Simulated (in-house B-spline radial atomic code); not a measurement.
# La¹⁶⁺: G0W0 and RPA against the share of exact exchange in the start, part 2 of 2

How do the highest level of La¹⁶⁺ and its G0W0 correction move as exact exchange is mixed into PBE?

An in-house B-spline radial atomic code; all electrons, scalar-relativistic (spin-free one-electron X2C), finite nucleus. Records are in hartree. The steps go on from the part before.

## 8. 60 % exact exchange

Input settings:

```ini
Z = 57
electrons = 41.0
configuration = [Kr] 4d5
hamiltonian = x2c
method = pbeh
lmax = 9
exact_exchange_fraction = 0.6
rms_radius = 4.855
spin_polarised = True
box_radius = 4.78
intervals = 64
```

From the record:

```text
{
  "status": "converged",
  "energies [hartree]": {
    "mean_field": -8399.065706,
    "exx_total": -8396.898378,
    "exchange": -191.230157,
    "rpa": -3.2412512,
    "rpa_summed": -3.1907579,
    "direct_second_order": -3.5113539,
    "second_order_exchange": 1.004752,
    "sosex": 0.96214497
  },
  "rpa_by_multipole [hartree]": [-0.582101, -1.22967, -0.563041, -0.38778, -0.199352, -0.117623, -0.0580579, -0.0322239, -0.014273, -0.00523055, -0.00123706, -0.000169219],
  "polarisability [bohr^3: independent particles, RPA]": [0.374468, 0.254895],
  "gap [hartree]": 4.500333,
  "levels [hartree]": [
    {"name": "4d up", "occ": 1, "e": -15.77125, "sx": -2.728618, "vxc": -2.518471, "sc": -0.008104659, "z": 0.9839501, "qp": -15.99223, "tail": -0.002726787},
    {"name": "4p down", "occ": 1, "e": -19.19039, "sx": -2.54266, "vxc": -2.36309, "sc": -0.04378717, "z": 0.9811642, "qp": -19.41616, "tail": -0.002409953},
    {"name": "4s down", "occ": 1, "e": -21.97137, "sx": -3.03511, "vxc": -2.701435, "sc": 0.274688, "z": 0.9026444, "qp": -22.03245, "tail": -0.002092946},
    {"name": "4d down", "occ": 0, "e": -14.69006, "sx": -1.080205, "vxc": -1.406502, "sc": -0.1443298, "z": 0.9838874, "qp": -14.5108, "tail": -0.002711727}
  ]
}
```

It took 6.4 s on 1 thread, shared host.

Highest level 4d↑: -429.16 eV in the start, -435.17 eV after G0W0, weight 0.98.

## 9. 70 % exact exchange

The settings differ from step 8 so:

```diff
@@ -6,3 +6,3 @@
 lmax = 9
-exact_exchange_fraction = 0.6
+exact_exchange_fraction = 0.7
 rms_radius = 4.855
```

From the record:

```text
{
  "status": "converged",
  "energies [hartree]": {
    "mean_field": -8399.102609,
    "exx_total": -8396.900058,
    "exchange": -191.2385422,
    "rpa": -3.2221867,
    "rpa_summed": -3.1717592,
    "direct_second_order": -3.4861277,
    "second_order_exchange": 0.99820403,
    "sosex": 0.95658898
  },
  "rpa_by_multipole [hartree]": [-0.578701, -1.22096, -0.559837, -0.38559, -0.198507, -0.117197, -0.0579169, -0.0321657, -0.0142516, -0.00522374, -0.00123561, -0.00016906],
  "polarisability [bohr^3: independent particles, RPA]": [0.365606, 0.250865],
  "gap [hartree]": 4.628094,
  "levels [hartree]": [
    {"name": "4d up", "occ": 1, "e": -15.83947, "sx": -2.727296, "vxc": -2.585164, "sc": -0.009172089, "z": 0.984494, "qp": -15.9935, "tail": -0.002723162},
    {"name": "4p down", "occ": 1, "e": -19.25713, "sx": -2.540267, "vxc": -2.427393, "sc": -0.04458139, "z": 0.9818226, "qp": -19.417, "tail": -0.00240747},
    {"name": "4s down", "occ": 1, "e": -22.0773, "sx": -3.032923, "vxc": -2.805033, "sc": 0.2586806, "z": 0.9118601, "qp": -22.04862, "tail": -0.002111266},
    {"name": "4d down", "occ": 0, "e": -14.62904, "sx": -1.076011, "vxc": -1.340503, "sc": -0.1421044, "z": 0.9844408, "qp": -14.50936, "tail": -0.002704349}
  ]
}
```

It took 6.3 s on 1 thread, shared host.

The 4d↑ level moves from -431.01 to -435.21 eV (weight 0.98).

## 10. 80 % exact exchange

The settings differ from step 9 so:

```diff
@@ -6,3 +6,3 @@
 lmax = 9
-exact_exchange_fraction = 0.7
+exact_exchange_fraction = 0.8
 rms_radius = 4.855
```

From the record:

```text
{
  "status": "converged",
  "energies [hartree]": {
    "mean_field": -8399.140045,
    "exx_total": -8396.901198,
    "exchange": -191.2468983,
    "rpa": -3.2035281,
    "rpa_summed": -3.1531662,
    "direct_second_order": -3.4616021,
    "second_order_exchange": 0.99183466,
    "sosex": 0.95116313
  },
  "rpa_by_multipole [hartree]": [-0.575348, -1.21249, -0.556693, -0.383447, -0.197674, -0.116777, -0.057777, -0.0321078, -0.0142302, -0.00521696, -0.00123416, -0.0001689],
  "polarisability [bohr^3: independent particles, RPA]": [0.357184, 0.246969],
  "gap [hartree]": 4.755669,
  "levels [hartree]": [
    {"name": "4d up", "occ": 1, "e": -15.90769, "sx": -2.725983, "vxc": -2.651867, "sc": -0.01017932, "z": 0.9850078, "qp": -15.99471, "tail": -0.002719459},
    {"name": "4p down", "occ": 1, "e": -19.32386, "sx": -2.537891, "vxc": -2.491671, "sc": -0.04531548, "z": 0.982443, "qp": -19.4178, "tail": -0.002404891},
    {"name": "4p up", "occ": 1, "e": -20.03008, "sx": -3.377494, "vxc": -3.210704, "sc": 0.3571267, "z": 0.8555129, "qp": -19.84184, "tail": -0.002095203},
    {"name": "4s down", "occ": 1, "e": -22.18322, "sx": -3.030745, "vxc": -2.908595, "sc": 0.2442776, "z": 0.9197933, "qp": -22.06321, "tail": -0.002125129},
    {"name": "4d down", "occ": 0, "e": -14.56819, "sx": -1.071837, "vxc": -1.274849, "sc": -0.1399517, "z": 0.9849646, "qp": -14.50782, "tail": -0.0026969}
  ]
}
```

It took 6.4 s on 1 thread, shared host.

The 4d↑ level moves from -432.87 to -435.24 eV (weight 0.99).

## 11. 90 % exact exchange

The settings differ from step 10 so:

```diff
@@ -6,3 +6,3 @@
 lmax = 9
-exact_exchange_fraction = 0.8
+exact_exchange_fraction = 0.9
 rms_radius = 4.855
```

From the record:

```text
{
  "status": "converged",
  "energies [hartree]": {
    "mean_field": -8399.178015,
    "exx_total": -8396.901803,
    "exchange": -191.2552255,
    "rpa": -3.1852564,
    "rpa_summed": -3.1349599,
    "direct_second_order": -3.4377355,
    "second_order_exchange": 0.98563342,
    "sosex": 0.94586074
  },
  "rpa_by_multipole [hartree]": [-0.57204, -1.20424, -0.553608, -0.381347, -0.196852, -0.116363, -0.0576382, -0.0320502, -0.0142089, -0.00521021, -0.00123272, -0.000168741],
  "polarisability [bohr^3: independent particles, RPA]": [0.349171, 0.243201],
  "gap [hartree]": 4.883058,
  "levels [hartree]": [
    {"name": "4d up", "occ": 1, "e": -15.97592, "sx": -2.724679, "vxc": -2.71858, "sc": -0.01113056, "z": 0.9854935, "qp": -15.99587, "tail": -0.002715685},
    {"name": "4p down", "occ": 1, "e": -19.39055, "sx": -2.535533, "vxc": -2.555926, "sc": -0.04599423, "z": 0.9830284, "qp": -19.41856, "tail": -0.002402225},
    {"name": "4p up", "occ": 1, "e": -20.1467, "sx": -3.376763, "vxc": -3.326129, "sc": 0.3320419, "z": 0.8761711, "qp": -19.86743, "tail": -0.002144077},
    {"name": "4s down", "occ": 1, "e": -22.28912, "sx": -3.028575, "vxc": -3.012119, "sc": 0.2312529, "z": 0.9266676, "qp": -22.07646, "tail": -0.002135625},
    {"name": "4d down", "occ": 0, "e": -14.50749, "sx": -1.067683, "vxc": -1.209536, "sc": -0.1378676, "z": 0.985461, "qp": -14.5062, "tail": -0.002689387}
  ]
}
```

It took 6.3 s on 1 thread, shared host.

G0W0 moves 4d↑ down by 0.543 eV, to -435.27 eV.

## 12. 100 % exact exchange

The settings differ from step 11 so:

```diff
@@ -6,3 +6,3 @@
 lmax = 9
-exact_exchange_fraction = 0.9
+exact_exchange_fraction = 1.0
 rms_radius = 4.855
```

From the record:

```text
{
  "status": "converged",
  "energies [hartree]": {
    "mean_field": -8399.216515,
    "exx_total": -8396.901876,
    "exchange": -191.263524,
    "rpa": -3.1673534,
    "rpa_summed": -3.117122,
    "direct_second_order": -3.4144894,
    "second_order_exchange": 0.97959083,
    "sosex": 0.94067494
  },
  "rpa_by_multipole [hartree]": [-0.568776, -1.1962, -0.550579, -0.379289, -0.196042, -0.115954, -0.0575003, -0.0319929, -0.0141877, -0.00520347, -0.00123128, -0.000168583],
  "polarisability [bohr^3: independent particles, RPA]": [0.341535, 0.239555],
  "gap [hartree]": 5.010263,
  "levels [hartree]": [
    {"name": "4d up", "occ": 1, "e": -16.04415, "sx": -2.723383, "vxc": -2.785301, "sc": -0.01203394, "z": 0.9859537, "qp": -15.99698, "tail": -0.002712258},
    {"name": "4p down", "occ": 1, "e": -19.45723, "sx": -2.53319, "vxc": -2.620158, "sc": -0.0466279, "z": 0.9835818, "qp": -19.41929, "tail": -0.00239987},
    {"name": "4p up", "occ": 1, "e": -20.26336, "sx": -3.37603, "vxc": -3.441597, "sc": 0.3105081, "z": 0.8923788, "qp": -19.88947, "tail": -0.002180208},
    {"name": "4s down", "occ": 1, "e": -22.395, "sx": -3.026413, "vxc": -3.115606, "sc": 0.2194112, "z": 0.9326618, "qp": -22.08854, "tail": -0.002149199},
    {"name": "4d down", "occ": 0, "e": -14.44696, "sx": -1.06355, "vxc": -1.144563, "sc": -0.1358524, "z": 0.9859319, "qp": -14.50448, "tail": -0.002682201}
  ]
}
```

It took 6 s on 1 thread, shared host.

Highest level 4d↑: -436.58 eV in the start, -435.30 eV after G0W0, weight 0.99.

## 13. Comparison

```tsv
share	level	mean field (eV)	G0W0 (eV)	weight	RPA (hartree)	RPA+SOSEX (hartree)	α, direct RPA (bohr³)	time	miss (eV)
0.00	4d↑	-418.02	-434.92	0.980	-3.36545	-2.36678	0.2824	7.2 s	+3.92
0.10	4d↑	-419.88	-434.97	0.981	-3.34345	-2.35129	0.2773	6.8 s	+3.97
0.20	4d↑	-421.73	-435.01	0.981	-3.32201	-2.33618	0.2725	6.5 s	+4.01
0.30	4d↑	-423.59	-435.06	0.982	-3.30109	-2.32142	0.2679	6.5 s	+4.06
0.40	4d↑	-425.45	-435.10	0.983	-3.28068	-2.30700	0.2634	6.4 s	+4.10
0.50	4d↑	-427.30	-435.13	0.983	-3.26074	-2.29290	0.2591	6.5 s	+4.13
0.60	4d↑	-429.16	-435.17	0.984	-3.24125	-2.27911	0.2549	6.4 s	+4.17
0.70	4d↑	-431.01	-435.21	0.984	-3.22219	-2.26560	0.2509	6.3 s	+4.21
0.80	4d↑	-432.87	-435.24	0.985	-3.20353	-2.25236	0.2470	6.4 s	+4.24
0.90	4d↑	-434.73	-435.27	0.985	-3.18526	-2.23940	0.2432	6.3 s	+4.27
1.00	4d↑	-436.58	-435.30	0.986	-3.16735	-2.22668	0.2396	6 s	+4.30
```

The miss is the G0W0 removal energy (the level with its sign changed) less the tabulated theoretical ionisation energy, 431.00 ± 3 eV. Times are single runs on a shared host.

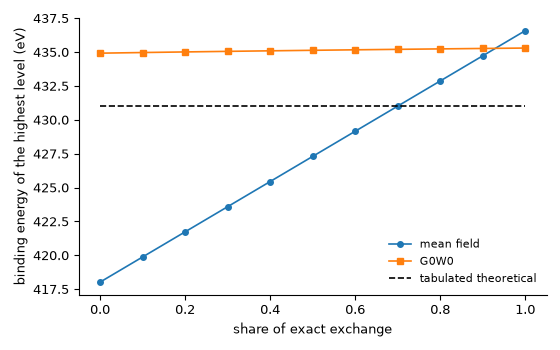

Binding energy of the highest occupied level, before and after G0W0, with the tabulated theoretical ionisation energy dashed.

## 14. What came out

The summary covers parts 1 to 2.

```
                                          quantity                                                              value
   highest level, mean field (range over the runs)                                              -436.58 to -418.02 eV
         highest level, G0W0 (range over the runs)                                              -435.30 to -434.92 eV
                            RPA correlation energy                                           -3.365 to -3.167 hartree
                                         RPA+SOSEX                                         -2.3668 to -2.2267 hartree
tabulated theoretical ionisation energy (4d shell)  431.00 ± 3 eV (NIST Atomic Spectra Database, ionization energies)
               G0W0 removal energy less that value                                                  +3.92 to +4.30 eV
```

In words: Across the starts the mean-field level varies by 18.6 eV and the G0W0 level by 0.38 eV (2.0 % as much). Without exact exchange the level is bound too weakly, and G0W0 lowers it by 17 eV. The correction changes sign near 93 % exact exchange, where the start's level already equals its G0W0 level. The RPA energy is largest in size at 0 % exact exchange and smallest at 100 % exact exchange, 5.9 % apart; over the runs it loosely follows the gap of the start, as smaller excitation energies give more correlation. All runs miss the tabulated theoretical ionisation energy, 431.00 ± 3 eV, by about +4.13 eV (+0.96 %), far more than they differ among themselves. The tabulated value's own uncertainty covers most of the miss, so the miss is not established. Spin-orbit coupling, which splits the 4d shell strongly in so heavy an element, is left out.
